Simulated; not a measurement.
# Resistivity of HfN from phonon scattering

HfN, cubic, space group Fm3̄m (No. 225), with a = 4.547 Å. Computed with PBE: phonons by linear response on 4 × 4 × 4 wavevectors and couplings interpolated to a 28 × 28 × 28 mesh, at the computed lattice constants.

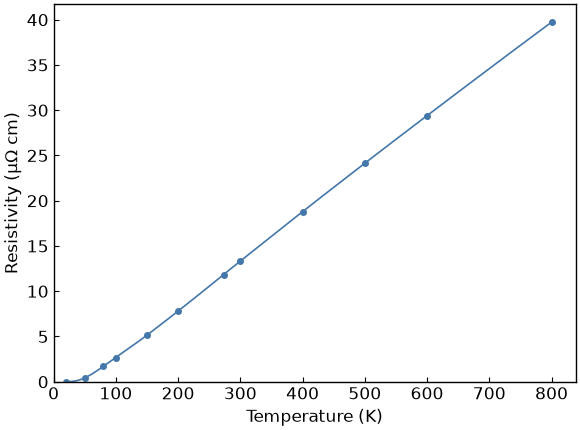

At 300 K scattering by phonons gives 13.3 μΩ cm. Above room temperature the resistivity rises as T to the power 1.11, almost in proportion to T. Between 20 and 50 K the resistivity rises as T to the power 5.6: fewer phonons are excited, and those that are scatter electrons through small angles. Between the two finest meshes of electron states the value at 300 K still changes by 4 %. Impurities, defects and surfaces, which add to the resistivity of a real sample, are left out.

Spin–orbit coupling is left out; with Hf in the crystal it can change these values noticeably.

Measured cost: 54 s on 1 × NVIDIA GB200 (shared by up to 2 runs) with 16 threads of Arm Neoverse V2, shared host (DFPT phonons and electron-phonon coupling, PBE, HfN, 2 atoms, k-mesh 20×20×20, cutoff 420 eV, q-mesh 4×4×4, dense mesh 28×28×28).
